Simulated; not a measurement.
**The complex V_O-Si_P in AlPO4 (P3_121) at charge −1**

Aim: the structure, spin and electronic states of V_O-Si_P in AlPO4 (P3_121) with charge −1. The model is a cell of 72 host atoms with 1 site emptied and Si put on another atom's site.

Main program and level: unnamed code; plane-wave PAW DFT, PBEsol; relaxation and single points of a defect supercell at fixed charge in a uniform background.

## (1) Set-up

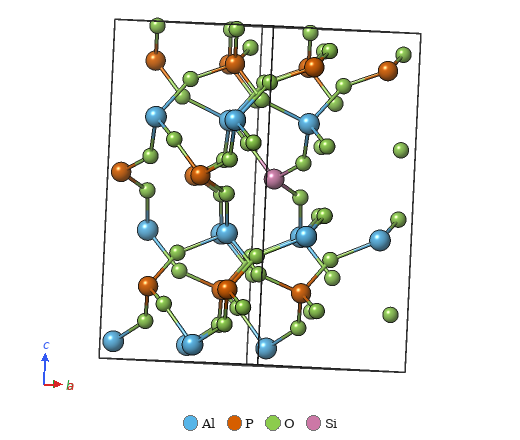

The starting structure, seen slightly off an axis (aluminium blue, phosphorus orange, oxygen green, silicon pink). Bonds to atoms that aren't drawn are left out. Some periodic images of atoms are drawn too.

The cell holds 71 atoms: 12 Al, 11 P, 47 O and 1 Si. Its edges and angles: a = 9.958 Å, b = 9.958 Å, c = 11.022 Å, α = 90.0°, β = 90.0°, γ = 120.0°. It derives from AlPO4 (space group P3_121). Nearest the centre at fractional (0.738, 0.707, 0.449): Si60 at 0.76 Å, O62 at 1.92 Å, O71 at 1.93 Å, O64 at 1.94 Å, Al55 at 2.40 Å, O44 at 3.15 Å, Al37 at 3.20 Å, O65 at 3.41 Å. The cell carries charge −1.

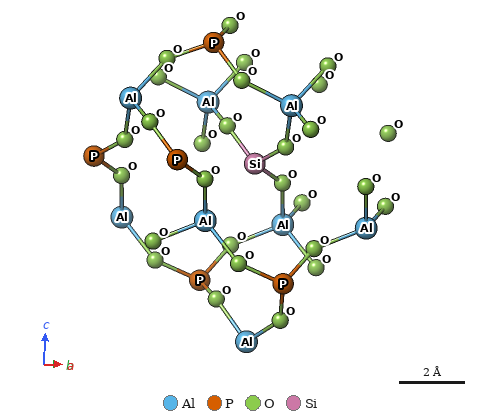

The atoms within 5 Å of the centre. Bonds to atoms that aren't drawn are left out.

As a file:

```xyz
71
Lattice="9.9577 0.0000 0.0000 -4.9788 8.6236 0.0000 0.0000 0.0000 11.0222" Properties=species:S:1:pos:R:3 pbc="T T T"
Al    2.3260    0.0000    3.6741
Al   -1.1630    2.0144    7.3481
Al    1.3264    2.2975    0.0000
P     2.3267    0.0000    9.1851
P    -1.1634    2.0150    1.8370
P     1.3261    2.2968    5.5111
O     0.2493    1.7871    1.2808
O     0.8171    3.6341    4.9548
O    -1.0664    3.2024    8.6289
O     2.7387    2.5247    6.0673
O     3.3066    0.6777    2.3933
O     1.4230    1.1094    9.7414
O     1.3434    1.2550    4.3815
O     3.2202    0.5360    8.0555
O     2.9046    2.5208    0.7074
O    -1.1460    3.0568    2.9666
O     0.7308    3.7758   10.3148
O     0.4151    1.7910    6.6407
Al   -0.1634    4.3118    3.6741
Al   -3.6524    6.3262    7.3481
Al   -1.1630    6.6093    0.0000
P    -0.1627    4.3118    9.1851
P    -3.6528    6.3268    1.8370
P    -1.1634    6.6086    5.5111
O    -2.2402    6.0989    1.2808
O    -1.6723    7.9459    4.9548
O    -3.5558    7.5142    8.6289
O     0.2493    6.8365    6.0673
O     0.8171    4.9895    2.3933
O    -1.0664    5.4212    9.7414
O    -1.1460    5.5668    4.3815
O     0.7308    4.8478    8.0555
O     0.4151    6.8326    0.7074
O    -3.6354    7.3686    2.9666
O    -1.7586    8.0877   10.3148
O    -2.0743    6.1028    6.6407
Al    7.3048    0.0000    3.6741
Al    3.8159    2.0144    7.3481
Al    6.3053    2.2975    0.0000
P     7.3056    0.0000    9.1851
P     3.8155    2.0150    1.8370
P     6.3049    2.2968    5.5111
O     5.2281    1.7871    1.2808
O     5.7960    3.6341    4.9548
O     3.9124    3.2024    8.6289
O     7.7175    2.5247    6.0673
O     8.2854    0.6777    2.3933
O     6.4019    1.1094    9.7414
O     6.3223    1.2550    4.3815
O     8.1991    0.5360    8.0555
O     7.8834    2.5208    0.7074
O     3.8329    3.0568    2.9666
O     5.7097    3.7758   10.3148
O     5.3940    1.7910    6.6407
Al    4.8154    4.3118    3.6741
Al    1.3264    6.3262    7.3481
Al    3.8159    6.6093    0.0000
P     4.8161    4.3118    9.1851
P     1.3261    6.3268    1.8370
Si    3.8155    6.6086    5.5111
O     2.7387    6.0989    1.2808
O     3.3066    7.9459    4.9548
O     1.4230    7.5142    8.6289
O     5.2281    6.8365    6.0673
O     5.7960    4.9895    2.3933
O     3.9124    5.4212    9.7414
O     5.7097    4.8478    8.0555
O     5.3940    6.8326    0.7074
O     1.3434    7.3686    2.9666
O     3.2202    8.0877   10.3148
O     2.9046    6.1028    6.6407
```

Known beforehand: the electronic dielectric constant, (2.41, 2.41, 2.45), and the static one, 4.71, computed on the host (DFPT, PBEsol).

The cell's shortest repeat is 10.0 Å.

## (2) Relaxing the atoms, PBEsol

Each atom starts 0.03 Å or so off its site in a random direction. Forces are taken at the zone centre alone. The cell holds 1 electron more than the neutral one, with a uniform background that keeps it neutral on the whole.

The input, qm1.relax/input.yaml:

```yaml
crystal:
  lattice:
    - [4.9788425, 3.0e-08, 0.0]
    - [-2.48942127, 4.31180407, 0.0]
    - [0.0, 0.0, 11.02217138]
  atoms:
    - { symbol: Al, position: [0.46717172, 0.0, 0.33333333] }
    - { symbol: Al, position: [0.0, 0.46717172, 0.66666667] }
    - { symbol: Al, position: [0.53282828, 0.53282828, 0.0] }
    - { symbol: P, position: [0.46732054, 0.0, 0.83333333] }
    - { symbol: P, position: [0.0, 0.46732054, 0.16666667] }
    - { symbol: P, position: [0.53267946, 0.53267946, 0.5] }
    - { symbol: O, position: [0.25729461, 0.41445916, 0.11620082] }
    - { symbol: O, position: [0.58554084, 0.84283545, 0.44953416] }
    - { symbol: O, position: [0.15716455, 0.74270539, 0.78286749] }
    - { symbol: O, position: [0.84283545, 0.58554084, 0.55046584] }
    - { symbol: O, position: [0.74270539, 0.15716455, 0.21713251] }
    - { symbol: O, position: [0.41445916, 0.25729461, 0.88379918] }
    - { symbol: O, position: [0.41536403, 0.29106463, 0.3975139] }
    - { symbol: O, position: [0.70893537, 0.1242994, 0.73084723] }
    - { symbol: O, position: [0.8757006, 0.58463597, 0.06418057] }
    - { symbol: O, position: [0.1242994, 0.70893537, 0.26915277] }
    - { symbol: O, position: [0.58463597, 0.8757006, 0.93581943] }
    - { symbol: O, position: [0.29106463, 0.41536403, 0.6024861] }
  supercell: [2, 2, 1]
  defects: [{ vacancy: 66 }, { substitution: { at: 59, symbol: Si } }]
total_charge: -1
basis:
  ecutwfc: 420
  xc_grid: 2
hamiltonian:
  xc: pbesol
kpoints:
  mp_grid: { grid: [1, 1, 1] }
scf:
  occupations: { method: fixed }
  max_iter: 100
output:
  forces: true
  charged_corrections:
    epsilon: [2.41, 2.41, 2.45]
    static_epsilon: 4.71
    defect_position: [0.737653, 0.706985, 0.448648]
relax:
  f_tol: 0.02
  max_steps: 80
  random_displacement: { amplitude: 0.03, seed: 9137 }
checkpoint:
  write: "../qm1.relax.run"
  compress: false
  write_wavefunctions: true
  write_every: 100000
```

Started as:

```
$ dft run input.yaml --threads 4 --pin off --max-ram 6594MiB --backend cpu --events-out ev --progress --plain --runs-dir out
```

Numbers of over 12 decimals in the logs are rounded to 6 here.

The log of the run:

```text
[... repeated set-up lines and file paths are left out, and long positions are rounded to six places ...]
Engine: dft, aarch64-unknown-linux-gnu
Pseudopotentials: kind: paw
Pseudopotential: Al, paw, valence charge 3, recommended cutoff 420 eV (normal), Al.paw
Pseudopotential: P, paw, valence charge 5, recommended cutoff 420 eV (normal), P.paw
Pseudopotential: O, paw, valence charge 6, recommended cutoff 420 eV (normal), O.paw
Pseudopotential: Si, paw, valence charge 4, recommended cutoff 420 eV (normal), Si.paw
Functional definition: PBEsol
  exchange = pbesol_x
  correlation = pbesol_c
Crystal: 71 atoms, lattice volume = 946.487 Å³
Basis set: ecut = 420 eV, 18493 PW (Γ), exchange–correlation on 144×144×150 points (8 copies of the dense FFT grid, shifted against one another)
Bands: 260, of which v1, the nominal top of the filled ones, is band 189 counted from 1 (188 counted from 0)
Symmetry: 1 space group operations
k-points: 1
Non-local potential: Al, projectors of the file, l = 0: 2, l = 1: 2, l = 2: 1
Non-local potential: P, projectors of the file, l = 0: 2, l = 1: 2, l = 2: 2
Non-local potential: O, projectors of the file, l = 0: 2, l = 1: 2, l = 2: 1
Non-local potential: Si, projectors of the file, l = 0: 2, l = 1: 2, l = 2: 2
PAW form: soft (Blöchl's): semilocal exchange-correlation on the pseudo side does not see the compensation charge
PAW frozen core: Al, regenerated for the run's functional, and the local potential with it (the file was generated under x = pbe(κ = 0.804, μ = 0.219515), c = pbe(β = 0.066725))
PAW frozen core: P, regenerated for the run's functional, and the local potential with it (the file was generated under x = pbe(κ = 0.804, μ = 0.219515), c = pbe(β = 0.066725))
PAW frozen core: O, regenerated for the run's functional, and the local potential with it (the file was generated under x = pbe(κ = 0.804, μ = 0.219515), c = pbe(β = 0.066725))
PAW frozen core: Si, regenerated for the run's functional, and the local potential with it (the file was generated under x = pbe(κ = 0.804, μ = 0.219515), c = pbe(β = 0.066725))
PAW one-centre angular grid: Al, 110 points (default); XC on 64 Gauss nodes
PAW one-centre angular grid: P, 110 points (default); XC on 64 Gauss nodes
PAW one-centre angular grid: O, 110 points (default); XC on 64 Gauss nodes
PAW one-centre angular grid: Si, 110 points (default); XC on 64 Gauss nodes
Initial density: superposition of atomic densities (neutral atoms scaled as one to the charged cell's electrons: chi_scale 0, normalization atom), corrected by the library's trained network
Initial wavefunctions: pseudopotential atomic-orbital guess
Functional: x = pbesol(κ = 0.804, μ = 0.123457), c = pbesol(β = 0.046)
SCF iter   1: F=—  HF=-41477.967730 eV  |F-HF|=—  |Δ(HF+E_count)|=         —  Δρ=1.77e-2  dr2=3.72e0  ethr=1.77e-3  ⟨swp⟩=6.0  Hψ=959  notcnv=0  defer=69
preconditioner: auto → Resta (q_TF=auto, 2.341 Å⁻¹)  ε∞=3.0  [insulator: Δε(μ)=3.405 eV  Ē_g=16.466 eV  n_scr=212 (ndim 8)  ℏωp=23.5 eV  f_vac=0.128  ε∞_Penn≈3.0]
SCF iter   2: F=—  HF=-41476.878657 eV  |F-HF|=—  |Δ(HF+E_count)|=    1.09e0  Δρ=3.93e-3  dr2=4.95e-1  ethr=9.85e-4  ⟨swp⟩=4.0  Hψ=421  notcnv=0  defer=69
SCF iter   3: F=—  HF=-41476.739823 eV  |F-HF|=—  |Δ(HF+E_count)|=   1.39e-1  Δρ=1.96e-3  dr2=1.25e-1  ethr=1.31e-4  ⟨swp⟩=4.0  Hψ=278  notcnv=0  defer=69
SCF iter   4: F=—  HF=-41476.704837 eV  |F-HF|=—  |Δ(HF+E_count)|=   3.50e-2  Δρ=7.15e-4  dr2=6.95e-3  ethr=3.30e-5  ⟨swp⟩=5.0  Hψ=329  notcnv=0  defer=69
SCF iter   5: F=—  HF=-41476.705619 eV  |F-HF|=—  |Δ(HF+E_count)|=   7.82e-4  Δρ=5.43e-4  dr2=2.40e-3  ethr=1.84e-6  ⟨swp⟩=3.0  Hψ=423  notcnv=0  defer=69
SCF iter   6: F=—  HF=-41476.705467 eV  |F-HF|=—  |Δ(HF+E_count)|=   1.52e-4  Δρ=1.73e-4  dr2=2.68e-4  ethr=6.35e-7  ⟨swp⟩=3.0  Hψ=344  notcnv=0  defer=69
SCF iter   7: F=—  HF=-41476.705507 eV  |F-HF|=—  |Δ(HF+E_count)|=   3.93e-5  Δρ=3.63e-5  dr2=1.60e-5  ethr=7.10e-8  ⟨swp⟩=3.0  Hψ=345  notcnv=0  defer=69
SCF iter   8: F=-41476.705525 eV  HF=-41476.705526 eV  |F-HF|=9.46e-7  |Δ(HF+E_count)|=   1.93e-5  Δρ=2.13e-5  dr2=3.80e-6  ethr=2.65e-9  ⟨swp⟩=6.0  Hψ=745  notcnv=0
SCF 1 converged in 8 iterations: F = -41476.705525 eV  dr2 = 3.80e-6
  greatest PAW one-centre occupation: 0.869 electrons in one spin orbital (limit 2), on the O atom at site 61 (counted from 0), in its partial waves of l = 0
relax step   1: F+E_penalty+E_count = -41476.70552494 eV  Δ(F+E_penalty+E_count) = +0.000e0 eV  max|allowed force component| = 4.523e0 eV/Å  Δτ_max = 0.0000 Å  (8 SCF iters, dr2 threshold 1.00e-5 eV, accepted)
[... the SCF cycles and remarks between the steps are left out from here to the last step ...]
relax step   2: F+E_penalty+E_count = -41478.45181118 eV  Δ(F+E_penalty+E_count) = -1.746e0 eV  max|allowed force component| = 2.445e0 eV/Å  Δτ_max = 0.1985 Å  (6 SCF iters, dr2 threshold 1.00e-4 eV, accepted)
relax step   3: F+E_penalty+E_count = -41479.41507141 eV  Δ(F+E_penalty+E_count) = -9.633e-1 eV  max|allowed force component| = 9.411e-1 eV/Å  Δτ_max = 0.1948 Å  (6 SCF iters, dr2 threshold 1.00e-4 eV, accepted)
relax step   4: F+E_penalty+E_count = -41479.47469177 eV  Δ(F+E_penalty+E_count) = -5.962e-2 eV  max|allowed force component| = 1.010e0 eV/Å  Δτ_max = 0.2000 Å  (6 SCF iters, dr2 threshold 1.00e-4 eV, accepted)
relax step   5: F+E_penalty+E_count = -41479.56037960 eV  Δ(F+E_penalty+E_count) = -8.569e-2 eV  max|allowed force component| = 1.369e-1 eV/Å  Δτ_max = 0.0803 Å  (6 SCF iters, dr2 threshold 1.00e-4 eV, accepted)
relax step   6: F+E_penalty+E_count = -41479.56622239 eV  Δ(F+E_penalty+E_count) = -5.843e-3 eV  max|allowed force component| = 8.055e-2 eV/Å  Δτ_max = 0.0651 Å  (7 SCF iters, dr2 threshold 1.17e-6 eV, accepted)
relax step   7: F+E_penalty+E_count = -41479.56995326 eV  Δ(F+E_penalty+E_count) = -3.731e-3 eV  max|allowed force component| = 5.101e-2 eV/Å  Δτ_max = 0.0218 Å  (7 SCF iters, dr2 threshold 4.06e-7 eV, accepted)
relax step   8: F+E_penalty+E_count = -41479.57024511 eV  Δ(F+E_penalty+E_count) = -2.918e-4 eV  max|allowed force component| = 5.059e-3 eV/Å  Δτ_max = 0.0071 Å  (5 SCF iters, dr2 threshold 9.01e-7 eV, accepted)
iter 1 solved again at ethr=5.92e-11 eV; its pass at ethr=3.10e-3 eV (dr2=2.24e-7 eV) is discarded
SCF iter   1: F=—  HF=-41479.570437 eV  |F-HF|=—  |Δ(HF+E_count)|=         —  Δρ=5.12e-6  dr2=2.24e-7  ethr=5.92e-11  ⟨swp⟩=1.0  Hψ=593  notcnv=0  defer=68
SCF iter   2: F=—  HF=-41479.570245 eV  |F-HF|=—  |Δ(HF+E_count)|=   1.92e-4  Δρ=2.17e-6  dr2=5.66e-8  ethr=2.65e-11  ⟨swp⟩=4.0  Hψ=893  notcnv=0
SCF iter   3: F=-41479.570245 eV  HF=-41479.570245 eV  |F-HF|=1.99e-8  |Δ(HF+E_count)|=   3.07e-8  Δρ=1.22e-6  dr2=1.96e-8  ethr=1.50e-11  ⟨swp⟩=3.0  Hψ=647  notcnv=0
SCF 9 converged in 3 iterations: F = -41479.570245 eV  dr2 = 1.96e-8
relax step   9: F+E_penalty+E_count = -41479.57024518 eV  Δ(F+E_penalty+E_count) = -7.705e-8 eV  max|allowed force component| = 5.035e-3 eV/Å  Δτ_max = 0.0000 Å  (3 SCF iters, accepted)
NSCF: frozen V_eff on 1 k-points
the band table was solved once a step of the walk had ended and its energy, with any forces and stress, was formed, with the checks that follow a solve (1405 applications of the Hamiltonian). They found nothing against the state; [...]
SCF converged after 3 iterations
Free energy (F): -41479.570245 eV
Harris-Foulkes:  -41479.570245 eV  (|F-HF|=1.99e-8)
Internal energy: -41479.570245 eV  (E = F + TS)
E sigma→0 (E₀):  -41479.570245 eV
Fermi energy:    3.826689 eV
--- Per-component energies (eV) ---
  E_band       = -1849.250788
  E_kinetic    = 9571.327833
  E_local      = -24656.887077  (includes V_loc(G=0)·N_el)
  E_nonlocal   = 2759.996833
  E_hartree    = 8920.639209
  E_xc         = -4660.483550
  E_vxc        = -5505.572550  (∫ρ·V_xc dr)
  E_paw        = -19255.025682  (= ΣΔE_a)
  E_vpaw       = -1859.512999  (= ΣTr[D̂ρ^β])
  E_aug_tail   = 0.118882  (compensation charges beyond the density's cutoff)
  E_ewald      = -14161.683511
  E_core_change = 2.426817  (= ΣΔE_core)
  E_smearing   = -0.000000  (= −TS)
  E_closure    = -0.000000  (closes the sum)
  E_deformation_potential = -11.174726  (in the stress; not in F)
  Σ components = -41479.570245   (vs F -41479.570245, Δ=0.00e0)
--- Forces (eV/Å), atoms counted from 1 ---
  atom   1  Al    -0.00090623    -0.00000501     0.00078937
  atom   2  Al     0.00099441    -0.00106574    -0.00038031
  [... 31 atoms left out ...]
  atom  34  O     -0.00084011    -0.00053108    -0.00032139
  [... 2 atoms left out ...]
  atom  37  Al    -0.00210963     0.00087030     0.00074954
  [... 6 atoms left out ...]
  atom  44  O      0.00232749    -0.00315612     0.00041516
  [... 10 atoms left out ...]
  atom  55  Al    -0.00207606     0.00125955     0.00497643
  [... 4 atoms left out ...]
  atom  60  Si    -0.00083395     0.00100716    -0.00307683
  [... 1 atom left out ...]
  atom  62  O      0.00023498    -0.00016734    -0.00063729
  [... 1 atom left out ...]
  atom  64  O      0.00023240     0.00503507     0.00292148
  atom  65  O     -0.00032894     0.00121473     0.00100763
  [... 3 atoms left out ...]
  atom  69  O     -0.00138036     0.00036097    -0.00201368
  [... 1 atom left out ...]
  atom  71  O     -0.00054127     0.00090135    -0.00026318
  max |Σ_I F_I| component: 3.19e-5 eV/Å
--- Charged-cell corrections in eV (Makov–Payne, q = -1.000 e, ε = 4.710) ---
  F (periodic)     = -41479.570245  (uncorrected; the corrections below are reported, never added to it)
  E_corr1          = +0.440740  (monopole, q²α_M/2εL)
  F Makov-Payne    = -41479.129505  (F + E_corr1; no measured alignment; for a localised charge, not one spread in a band: unchecked)
  no potential alignment in this run, which stands beside a crystal: run the host's input off dft write-host-input, and read the two finished runs by dft place-levels (neither reads a slab, a wire or a sheet, whose cell leaves a vacuum)
--- Band table (eV) ---
  k-point 0: bands = ["-18.3561", "-18.2182", "-18.1931", "-18.1600", [... 252 left out ...] "13.2351", "13.2961", "13.3289", "13.4129"]
--- Relaxed structure (9 steps of the walk, 9 accepted, 0 SCFs on fresh bases) ---
  F+E_penalty+E_count = -41479.57024518 eV   max|allowed force component| = 5.035e-3 eV/Å
  atoms:
    - { symbol: Al, position: [0.237970, 0.001871, 0.338622] }
    - { symbol: Al, position: [-0.001501, 0.232735, 0.666594] }
    [... 31 atoms left out ...]
    - { symbol: O, position: [0.072786, 0.862510, 0.265518] }
    [... 2 atoms left out ...]
    - { symbol: Al, position: [0.729096, -0.007884, 0.329518] }
    [... 6 atoms left out ...]
    - { symbol: O, position: [0.790889, 0.415398, 0.445970] }
    [... 10 atoms left out ...]
    - { symbol: Al, position: [0.734443, 0.522369, 0.349513] }
    [... 4 atoms left out ...]
    - { symbol: Si, position: [0.764239, 0.735872, 0.485471] }
    [... 1 atom left out ...]
    - { symbol: O, position: [0.778998, 0.890964, 0.423806] }
    [... 1 atom left out ...]
    - { symbol: O, position: [0.935114, 0.790851, 0.544414] }
    - { symbol: O, position: [0.869972, 0.586890, 0.225363] }
    [... 3 atoms left out ...]
    - { symbol: O, position: [0.552618, 0.865642, 0.256817] }
    [... 1 atom left out ...]
    - { symbol: O, position: [0.637503, 0.680639, 0.596453] }
```

Run time: 44 s. Hardware: 4 threads of Arm Neoverse V1, shared host; peak memory 1.1 GiB; 2.7 min of CPU time.

The steps of the relaxation:

```csv
step,energy less that of the first step (eV),largest force component (eV/Å)
1,0.0000,4.5227
2,-1.7463,2.4451
3,-2.7095,0.9411
4,-2.7692,1.0098
5,-2.8549,0.1369
6,-2.8607,0.0806
7,-2.8644,0.0510
8,-2.8647,0.0051
9,-2.8647,0.0050
```

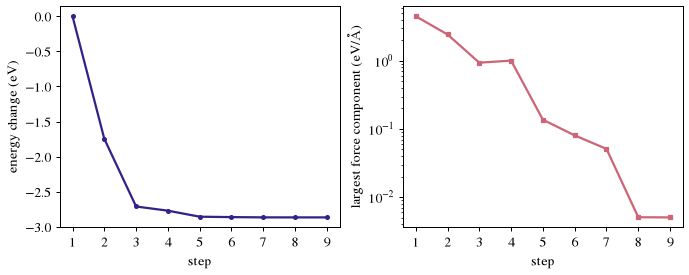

Energy and largest force along the relaxation.

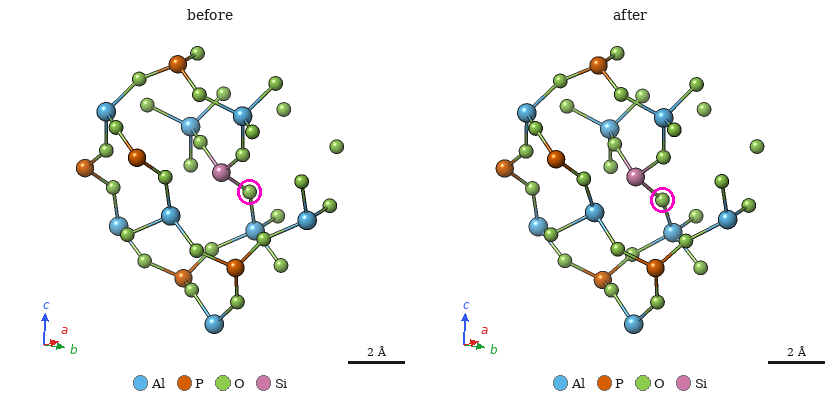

Before and after: the atoms that start within 5 Å of the centre. O62, which moves most, is ringed if it is among them. Bonds to atoms that aren't drawn are left out.

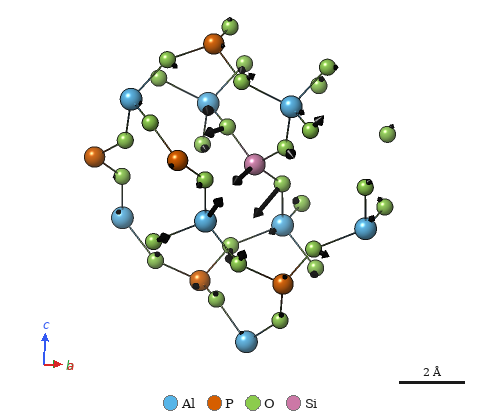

Displacements in the relaxation from the typed sites near the centre, exaggerated; the longest in the cell stands for 0.39 Å. Bonds to atoms that aren't drawn are left out.

The atoms that moved most (Å, from the sites as typed, ahead of the random displacement):

```csv
atom,dx,dy,dz,length
O62,0.015,-0.263,-0.284,0.387
Si60,0.131,-0.263,-0.160,0.334
Al55,-0.102,0.193,0.178,0.282
O71,0.055,-0.233,-0.067,0.249
O69,-0.150,0.096,-0.136,0.224
O52,-0.036,0.156,0.044,0.166
Al56,0.128,-0.075,-0.071,0.165
O11,0.024,0.120,0.110,0.164
```

The largest force component ends at 0.0050 eV/Å, within the tolerance of 0.02 eV/Å. The energy fell by 2.86 eV, counted from the randomly displaced start.

The atoms nearest to the centre after the run:

| atom | distance (Å) |
| --- | --- |
| Si60 | 0.491 |
| O62 | 1.687 |
| O71 | 1.859 |
| O64 | 2.009 |
| Al55 | 2.125 |
| Al37 | 3.168 |
| O44 | 3.202 |
| O65 | 3.286 |
| Al56 | 3.330 |

(Continued in part 2 of 2.)

[Logs are printed without paths, hosts, clocks, repeated set-up lines and the standing remarks that a program may print on its own settings, such as how far it seeks lower states.]

[Hosts, paths, dates, database ids (printed as entryN), source tags and the programs' standing remarks are cut or masked in the printed files.]

[A defect's name tells the site on which it was built; relaxed atoms can leave that site.]

[For some hosts the program warned that the k-mesh of the response run may be too coarse for force constants and the static dielectric constant; such warnings are not shown here.]
